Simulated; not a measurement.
## Run report: C$_{2}$H$_{4}$Zn, single-point calculation

- system: C$_{2}$H$_{4}$Zn
- method: RKS wB97M-V/def2-TZVPP

The geometry comes from this level: PBE0-D4/def2-TZVP.

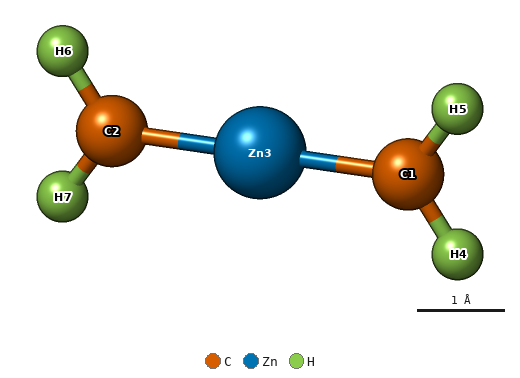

Figure 1. The input geometry (ball-and-stick view, seen at a tilt; atoms are numbered from 1 in the order of the input). Sticks mark near contacts.

## Input
```yaml
crystal:
  periodic: [false, false, false]
  atoms:
    - {symbol: C, position_ang: [-1.594528, 0.572070, -0.812937]}
    - {symbol: C, position_ang: [1.523906, -0.370420, 0.893060]}
    - {symbol: Zn, position_ang: [-0.035706, 0.100167, 0.040405]}
    - {symbol: H, position_ang: [-2.070318, -0.019383, -1.593959]}
    - {symbol: H, position_ang: [-2.159001, 1.479380, -0.602231]}
    - {symbol: H, position_ang: [1.999817, 0.222370, 1.673046]}
    - {symbol: H, position_ang: [2.089873, -1.276678, 0.681910]}
basis:
  gaussian: {orbitals: def2-TZVPP}
hamiltonian: {xc: {name: wB97M-V}}
```

Run on 2 threads of AMD EPYC, 15 GiB of memory available, shared host.

Launched with:
```bash
dft run in.yaml --threads 2 --pin off --events-out ev --progress --plain --max-ram 4352MiB
```

## The program's output
```
Functional definition: wB97M-V
  name "wB97M-V"
  cite "Mardirossian & Head-Gordon, J. Chem. Phys. 144, 214110 (2016) doi:10.1063/1.4952647"
  cite "Becke, J. Chem. Phys. 107, 8554 (1997) doi:10.1063/1.475007"
  cite "Vydrov & Van Voorhis, J. Chem. Phys. 133, 244103 (2010) doi:10.1063/1.3521275"
  # Of w^i u^j: cxij and so on, Table III.
  parameter omega = 0.3/bohr
  parameter cx = 0.15
  parameter cx01 = 1.007
  parameter cx10 = 0.259
  parameter css00 = 0.443
  parameter css04 = -1.437
  parameter css10 = -4.535
  parameter css20 = -3.390
  parameter css43 = 4.278
  parameter cos00 = 1.000
  parameter cos10 = 1.358
  parameter cos20 = 2.924
  parameter cos21 = -8.812
  parameter cos60 = -1.390
  parameter cos61 = 9.142
  parameter b = 6.0
  parameter c = 0.01
  gx(w, u) = 1 - cx + cx01*u + cx10*w
  gss(w, u) = css00 + css04*u^4 + css10*w + css20*w^2 + css43*w^4*u^3
  gos(w, u) = cos00 + cos10*w + (cos20 + cos21*u)*w^2 + (cos60 + cos61*u)*w^6
  exchange = spin_sum(e_x_unif_sr(omega)*gx(b97_w, b97_u_x)) + cx*exact_x_sr(omega) + exact_x_lr(omega)
  correlation = spin_sum(e_c_pw_mod_same_spin*gss(b97_w, b97_u_same))
      + integral(e_c_pw_mod_opposite_spin*gos(b97_w_opposite, b97_u_opposite)) + vv10(b, c)
1132 factors; their error is unknown
228 factors; integrals over basis functions are off by at most 1.3e-5 eV
mean field evaluation 1: about -50545.4698 eV, gradient 5.8e1 eV
mean field evaluation 2: about -50544.5865 eV, gradient 8.5e1 eV
mean field evaluation 4: about -50550.7847 eV, gradient 1.4e0 eV
mean field evaluation 8: about -50550.8116 eV, gradient 4.4e-2 eV
mean field evaluation 16: about -50550.8482 eV, gradient 1.8e-5 eV
mean field -50550.84819446 eV, -1857.7094065510 hartree, gradient 1.8e-5 eV, S^2 0.000000; 0 other end points of the search recorded, 0 dependent functions left out
reference -50550.84824459 eV, -1857.7094083932 hartree; 23, 23 occupied and 159, 159 virtual orbitals, 1132 factors
Total energy: -50550.84824459 eV, -1857.7094083932 hartree
```

## Summary

| quantity | value |
| --- | --- |
| outcome | converged |
| total energy | −50550.8482 eV |
| SCF solution under orbital rotations | stable |
| wall time | 2.6 s (CPU time 5 s) |
| peak memory | 0.39 GiB |
